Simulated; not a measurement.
# TaN (quintet): wB97M-V, B2PLYP over vertical spin and charge gaps, def2-QZVPP

Aim: run TaN (quintet) with these functionals over vertical spin and charge gaps, and hold them against the top wave-function level at the same points.

Program: an electronic-structure code, Gaussian basis. Level of theory: def2-QZVPP, all electrons in the functionals, frozen cores in the correlation of double hybrids and RPA. These are calculated values, not measurements.

To be run: wB97M-V, B2PLYP, at charge 0, quintet; charge 0, triplet; charge 0, septet; charge 1, quartet; charge 1, sextet.

## 1. The system

The geometry is a PBE0/def2-TZVP stationary point (not a proven minimum). No spin-orbit coupling is included. Elements past krypton take def2 core potentials.

2 atoms, charge 0, spin multiplicity 5.

Atoms are counted from 1 here; the program's logs count them from 0.

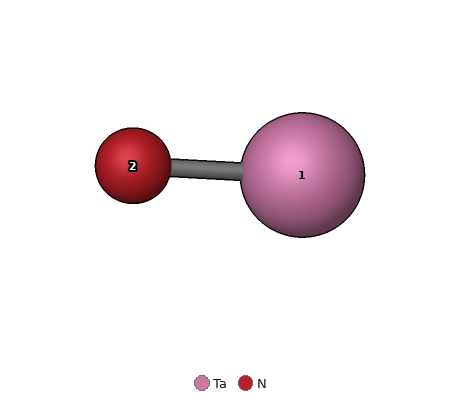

The geometry (tantalum pink, nitrogen red); atoms are numbered from 1 in the order of the file.

No dispersion term is added; wB97M-V holds VV10 nonlocal correlation.

The geometry shown and the zero of energy belong to the point charge 0, quintet. The yardstick, UCCSD(T), and other wave-function levels (R restricted, U unrestricted, valence and pair active spaces) come from earlier runs.

## 2. wB97M-V, charge 0, quintet

Input file in.yaml:

```yaml
crystal:
  periodic: [false, false, false]
  atoms:
    - {symbol: Ta, position_ang: [0.000000, 0.000000, 0.000000]}
    - {symbol: N, position_ang: [0.000000, 0.000000, 1.819600]}
basis:
  gaussian: {orbitals: "def2-QZVPP.json"}
magnetization: {spin_polarized: true, initial_magnetization: 4}
hamiltonian: {xc: {name: wB97M-V}}
output: {orbitals: {seedname: orbitals}}
```

Command:

```console
$ dft run in.yaml --threads 2 --pin off --events-out ev --progress --plain --max-ram 24576MiB --backend cuda --devices 0, --max-vram 18GiB
```

What it wrote:

```text
Functional definition: wB97M-V
  name "wB97M-V"
  cite "Mardirossian & Head-Gordon, J. Chem. Phys. 144, 214110 (2016) doi:10.1063/1.4952647"
  cite "Becke, J. Chem. Phys. 107, 8554 (1997) doi:10.1063/1.475007"
  cite "Vydrov & Van Voorhis, J. Chem. Phys. 133, 244103 (2010) doi:10.1063/1.3521275"
  # Of w^i u^j: cxij and so on, Table III.
  parameter omega = 0.3/bohr
  parameter cx = 0.15
  parameter cx01 = 1.007
  parameter cx10 = 0.259
  parameter css00 = 0.443
  parameter css04 = -1.437
  parameter css10 = -4.535
  parameter css20 = -3.390
  parameter css43 = 4.278
  parameter cos00 = 1.000
  parameter cos10 = 1.358
  parameter cos20 = 2.924
  parameter cos21 = -8.812
  parameter cos60 = -1.390
  parameter cos61 = 9.142
  parameter b = 6.0
  parameter c = 0.01
  gx(w, u) = 1 - cx + cx01*u + cx10*w
  gss(w, u) = css00 + css04*u^4 + css10*w + css20*w^2 + css43*w^4*u^3
  gos(w, u) = cos00 + cos10*w + (cos20 + cos21*u)*w^2 + (cos60 + cos61*u)*w^6
  exchange = spin_sum(e_x_unif_sr(omega)*gx(b97_w, b97_u_x)) + cx*exact_x_sr(omega) + exact_x_lr(omega)
  correlation = spin_sum(e_c_pw_mod_same_spin*gss(b97_w, b97_u_same))
      + integral(e_c_pw_mod_opposite_spin*gos(b97_w_opposite, b97_u_opposite)) + vv10(b, c)
584 factors; their error is unknown
139 factors; integrals over basis functions are off by at most 6.3e-5 eV
mean field evaluation 1: about -3028.0609 eV, gradient 3.5e1 eV
mean field evaluation 2: about -3007.2735 eV, gradient 7.5e1 eV
mean field evaluation 4: about -3033.5579 eV, gradient 1.4e0 eV
mean field evaluation 8: about -3033.5969 eV, gradient 7.5e-2 eV
mean field evaluation 16: about -3033.6043 eV, gradient 1.4e-3 eV
mean field evaluation 32: about -3033.4029 eV, gradient 4.5e0 eV
mean field -3033.60434383 eV, -111.4829033847 hartree, gradient 3.1e-6 eV, S^2 6.006201; 3 other end points of the search recorded, 0 dependent functions left out
reference -3033.60438416 eV, -111.4829048668 hartree; 12, 8 occupied and 126, 130 virtual orbitals, 584 factors
Total energy: -3033.60438416 eV, -111.4829048668 hartree
```

It took 13 s on 1 × H100 (card shared with other runs) with 2 threads of AMD EPYC 7R13, shared host; peak host memory 0.93 GiB.

From the report: ⟨S²⟩ of the determinant 6.006 (pure quintet: 6.00).

## 3. wB97M-V, charge 0, triplet

Edit in.yaml of step 2 so:

```diff
@@ -7,3 +7,3 @@
   gaussian: {orbitals: "def2-QZVPP.json"}
-magnetization: {spin_polarized: true, initial_magnetization: 4}
+magnetization: {spin_polarized: true, initial_magnetization: 2}
 hamiltonian: {xc: {name: wB97M-V}}
```

Launched as before.

What it wrote:

```text
Functional definition: wB97M-V
  name "wB97M-V"
  cite "Mardirossian & Head-Gordon, J. Chem. Phys. 144, 214110 (2016) doi:10.1063/1.4952647"
  cite "Becke, J. Chem. Phys. 107, 8554 (1997) doi:10.1063/1.475007"
  cite "Vydrov & Van Voorhis, J. Chem. Phys. 133, 244103 (2010) doi:10.1063/1.3521275"
  # Of w^i u^j: cxij and so on, Table III.
  parameter omega = 0.3/bohr
  parameter cx = 0.15
  parameter cx01 = 1.007
  parameter cx10 = 0.259
  parameter css00 = 0.443
  parameter css04 = -1.437
  parameter css10 = -4.535
  parameter css20 = -3.390
  parameter css43 = 4.278
  parameter cos00 = 1.000
  parameter cos10 = 1.358
  parameter cos20 = 2.924
  parameter cos21 = -8.812
  parameter cos60 = -1.390
  parameter cos61 = 9.142
  parameter b = 6.0
  parameter c = 0.01
  gx(w, u) = 1 - cx + cx01*u + cx10*w
  gss(w, u) = css00 + css04*u^4 + css10*w + css20*w^2 + css43*w^4*u^3
  gos(w, u) = cos00 + cos10*w + (cos20 + cos21*u)*w^2 + (cos60 + cos61*u)*w^6
  exchange = spin_sum(e_x_unif_sr(omega)*gx(b97_w, b97_u_x)) + cx*exact_x_sr(omega) + exact_x_lr(omega)
  correlation = spin_sum(e_c_pw_mod_same_spin*gss(b97_w, b97_u_same))
      + integral(e_c_pw_mod_opposite_spin*gos(b97_w_opposite, b97_u_opposite)) + vv10(b, c)
584 factors; their error is unknown
139 factors; integrals over basis functions are off by at most 6.3e-5 eV
mean field evaluation 1: about -3016.8042 eV, gradient 6.3e1 eV
mean field evaluation 2: about -2864.9807 eV, gradient 1.6e2 eV
mean field evaluation 4: about -3034.9523 eV, gradient 4.0e0 eV
mean field evaluation 8: about -3035.0723 eV, gradient 3.8e-1 eV
mean field evaluation 16: about -3035.1017 eV, gradient 1.9e-2 eV
mean field evaluation 32: about -3034.2773 eV, gradient 4.8e0 eV
mean field -3035.10168317 eV, -111.5379295908 hartree, gradient 2.3e-5 eV, S^2 2.072735; 3 other end points of the search recorded, 0 dependent functions left out
reference -3035.10172270 eV, -111.5379310435 hartree; 11, 9 occupied and 127, 129 virtual orbitals, 584 factors
Total energy: -3035.10172270 eV, -111.5379310435 hartree
```

Run time: 12 s. Hardware: 1 × H100 (card shared with other runs) with 2 threads of AMD EPYC 7R13, shared host; peak host memory 0.93 GiB.

From the report: ⟨S²⟩ of the determinant 2.073 (pure triplet: 2.00).

From charge 0, quintet: -34.5 kcal/mol.

## 4. wB97M-V, charge 0, septet

Edit in.yaml of step 3 so:

```diff
@@ -7,3 +7,3 @@
   gaussian: {orbitals: "def2-QZVPP.json"}
-magnetization: {spin_polarized: true, initial_magnetization: 2}
+magnetization: {spin_polarized: true, initial_magnetization: 6}
 hamiltonian: {xc: {name: wB97M-V}}
```

Launched as before.

What it wrote:

```text
Functional definition: wB97M-V
  name "wB97M-V"
  cite "Mardirossian & Head-Gordon, J. Chem. Phys. 144, 214110 (2016) doi:10.1063/1.4952647"
  cite "Becke, J. Chem. Phys. 107, 8554 (1997) doi:10.1063/1.475007"
  cite "Vydrov & Van Voorhis, J. Chem. Phys. 133, 244103 (2010) doi:10.1063/1.3521275"
  # Of w^i u^j: cxij and so on, Table III.
  parameter omega = 0.3/bohr
  parameter cx = 0.15
  parameter cx01 = 1.007
  parameter cx10 = 0.259
  parameter css00 = 0.443
  parameter css04 = -1.437
  parameter css10 = -4.535
  parameter css20 = -3.390
  parameter css43 = 4.278
  parameter cos00 = 1.000
  parameter cos10 = 1.358
  parameter cos20 = 2.924
  parameter cos21 = -8.812
  parameter cos60 = -1.390
  parameter cos61 = 9.142
  parameter b = 6.0
  parameter c = 0.01
  gx(w, u) = 1 - cx + cx01*u + cx10*w
  gss(w, u) = css00 + css04*u^4 + css10*w + css20*w^2 + css43*w^4*u^3
  gos(w, u) = cos00 + cos10*w + (cos20 + cos21*u)*w^2 + (cos60 + cos61*u)*w^6
  exchange = spin_sum(e_x_unif_sr(omega)*gx(b97_w, b97_u_x)) + cx*exact_x_sr(omega) + exact_x_lr(omega)
  correlation = spin_sum(e_c_pw_mod_same_spin*gss(b97_w, b97_u_same))
      + integral(e_c_pw_mod_opposite_spin*gos(b97_w_opposite, b97_u_opposite)) + vv10(b, c)
584 factors; their error is unknown
139 factors; integrals over basis functions are off by at most 6.3e-5 eV
mean field evaluation 1: about -3028.9362 eV, gradient 1.8e1 eV
mean field evaluation 2: about -3029.6415 eV, gradient 1.3e1 eV
mean field evaluation 4: about -3030.4584 eV, gradient 1.0e0 eV
mean field evaluation 8: about -3030.5223 eV, gradient 1.3e-1 eV
mean field evaluation 16: about -3030.5306 eV, gradient 2.7e-3 eV
mean field evaluation 32: about -3030.4989 eV, gradient 1.5e-1 eV
mean field -3030.53055922 eV, -111.3699438840 hartree, gradient 5.4e-6 eV, S^2 12.004343; 4 other end points of the search recorded, 0 dependent functions left out
reference -3030.53059769 eV, -111.3699452977 hartree; 13, 7 occupied and 125, 131 virtual orbitals, 584 factors
Total energy: -3030.53059769 eV, -111.3699452977 hartree
```

It took 17 s on 1 × H100 (card shared with other runs) with 2 threads of AMD EPYC 7R13, shared host; peak host memory 0.93 GiB.

From the report: ⟨S²⟩ of the determinant 12.004 (pure septet: 12.00).

From charge 0, quintet: +70.9 kcal/mol.

## 5. wB97M-V, charge 1, quartet

Edit in.yaml of step 4 so:

```diff
@@ -7,3 +7,4 @@
   gaussian: {orbitals: "def2-QZVPP.json"}
-magnetization: {spin_polarized: true, initial_magnetization: 6}
+total_charge: 1
+magnetization: {spin_polarized: true, initial_magnetization: 3}
 hamiltonian: {xc: {name: wB97M-V}}
```

Launched as before.

What it wrote:

```text
Functional definition: wB97M-V
  name "wB97M-V"
  cite "Mardirossian & Head-Gordon, J. Chem. Phys. 144, 214110 (2016) doi:10.1063/1.4952647"
  cite "Becke, J. Chem. Phys. 107, 8554 (1997) doi:10.1063/1.475007"
  cite "Vydrov & Van Voorhis, J. Chem. Phys. 133, 244103 (2010) doi:10.1063/1.3521275"
  # Of w^i u^j: cxij and so on, Table III.
  parameter omega = 0.3/bohr
  parameter cx = 0.15
  parameter cx01 = 1.007
  parameter cx10 = 0.259
  parameter css00 = 0.443
  parameter css04 = -1.437
  parameter css10 = -4.535
  parameter css20 = -3.390
  parameter css43 = 4.278
  parameter cos00 = 1.000
  parameter cos10 = 1.358
  parameter cos20 = 2.924
  parameter cos21 = -8.812
  parameter cos60 = -1.390
  parameter cos61 = 9.142
  parameter b = 6.0
  parameter c = 0.01
  gx(w, u) = 1 - cx + cx01*u + cx10*w
  gss(w, u) = css00 + css04*u^4 + css10*w + css20*w^2 + css43*w^4*u^3
  gos(w, u) = cos00 + cos10*w + (cos20 + cos21*u)*w^2 + (cos60 + cos61*u)*w^6
  exchange = spin_sum(e_x_unif_sr(omega)*gx(b97_w, b97_u_x)) + cx*exact_x_sr(omega) + exact_x_lr(omega)
  correlation = spin_sum(e_c_pw_mod_same_spin*gss(b97_w, b97_u_same))
      + integral(e_c_pw_mod_opposite_spin*gos(b97_w_opposite, b97_u_opposite)) + vv10(b, c)
584 factors; their error is unknown
139 factors; integrals over basis functions are off by at most 6.3e-5 eV
mean field evaluation 1: about -3007.3048 eV, gradient 6.4e1 eV
mean field evaluation 2: about -2879.6218 eV, gradient 1.5e2 eV
mean field evaluation 4: about -3026.1242 eV, gradient 3.7e0 eV
mean field evaluation 8: about -3026.1801 eV, gradient 1.5e-1 eV
mean field evaluation 16: about -3026.1887 eV, gradient 1.5e-3 eV
mean field evaluation 32: about -3026.2509 eV, gradient 1.7e-5 eV
mean field -3026.25086336 eV, -111.2126679620 hartree, gradient 7.2e-6 eV, S^2 3.752702; 6 other end points of the search recorded, 0 dependent functions left out
reference -3026.25090345 eV, -111.2126694352 hartree; 11, 8 occupied and 127, 130 virtual orbitals, 584 factors
Total energy: -3026.25090345 eV, -111.2126694352 hartree
```

It took 14 s on 1 × H100 (card shared with other runs) with 2 threads of AMD EPYC 7R13, shared host; peak host memory 0.93 GiB.

From the report: ⟨S²⟩ of the determinant 3.753 (pure quartet: 3.75).

From charge 0, quintet: +169.6 kcal/mol.

## 6. wB97M-V, charge 1, sextet

Edit in.yaml of step 5 so:

```diff
@@ -8,3 +8,3 @@
 total_charge: 1
-magnetization: {spin_polarized: true, initial_magnetization: 3}
+magnetization: {spin_polarized: true, initial_magnetization: 5}
 hamiltonian: {xc: {name: wB97M-V}}
```

The command is unchanged.

What it wrote:

```text
Functional definition: wB97M-V
  name "wB97M-V"
  cite "Mardirossian & Head-Gordon, J. Chem. Phys. 144, 214110 (2016) doi:10.1063/1.4952647"
  cite "Becke, J. Chem. Phys. 107, 8554 (1997) doi:10.1063/1.475007"
  cite "Vydrov & Van Voorhis, J. Chem. Phys. 133, 244103 (2010) doi:10.1063/1.3521275"
  # Of w^i u^j: cxij and so on, Table III.
  parameter omega = 0.3/bohr
  parameter cx = 0.15
  parameter cx01 = 1.007
  parameter cx10 = 0.259
  parameter css00 = 0.443
  parameter css04 = -1.437
  parameter css10 = -4.535
  parameter css20 = -3.390
  parameter css43 = 4.278
  parameter cos00 = 1.000
  parameter cos10 = 1.358
  parameter cos20 = 2.924
  parameter cos21 = -8.812
  parameter cos60 = -1.390
  parameter cos61 = 9.142
  parameter b = 6.0
  parameter c = 0.01
  gx(w, u) = 1 - cx + cx01*u + cx10*w
  gss(w, u) = css00 + css04*u^4 + css10*w + css20*w^2 + css43*w^4*u^3
  gos(w, u) = cos00 + cos10*w + (cos20 + cos21*u)*w^2 + (cos60 + cos61*u)*w^6
  exchange = spin_sum(e_x_unif_sr(omega)*gx(b97_w, b97_u_x)) + cx*exact_x_sr(omega) + exact_x_lr(omega)
  correlation = spin_sum(e_c_pw_mod_same_spin*gss(b97_w, b97_u_same))
      + integral(e_c_pw_mod_opposite_spin*gos(b97_w_opposite, b97_u_opposite)) + vv10(b, c)
584 factors; their error is unknown
139 factors; integrals over basis functions are off by at most 6.3e-5 eV
mean field evaluation 1: about -3018.9321 eV, gradient 3.6e1 eV
mean field evaluation 2: about -3015.7144 eV, gradient 4.5e1 eV
mean field evaluation 4: about -3024.4084 eV, gradient 8.9e-1 eV
mean field evaluation 8: about -3024.4180 eV, gradient 5.9e-2 eV
mean field evaluation 16: about -3024.4254 eV, gradient 3.1e-4 eV
mean field evaluation 32: about -3024.3124 eV, gradient 1.3e0 eV
mean field -3024.42544012 eV, -111.1455848952 hartree, gradient 8.9e-6 eV, S^2 8.754603; 2 other end points of the search recorded, 0 dependent functions left out
reference -3024.42548046 eV, -111.1455863775 hartree; 12, 7 occupied and 126, 131 virtual orbitals, 584 factors
Total energy: -3024.42548046 eV, -111.1455863775 hartree
```

Wall time 14 s (1 × H100 (card shared with other runs) with 2 threads of AMD EPYC 7R13, shared host); peak host memory 0.93 GiB.

From the report: ⟨S²⟩ of the determinant 8.755 (pure sextet: 8.75).

From charge 0, quintet: +211.7 kcal/mol.

(Part 1 of 2 ends here.)
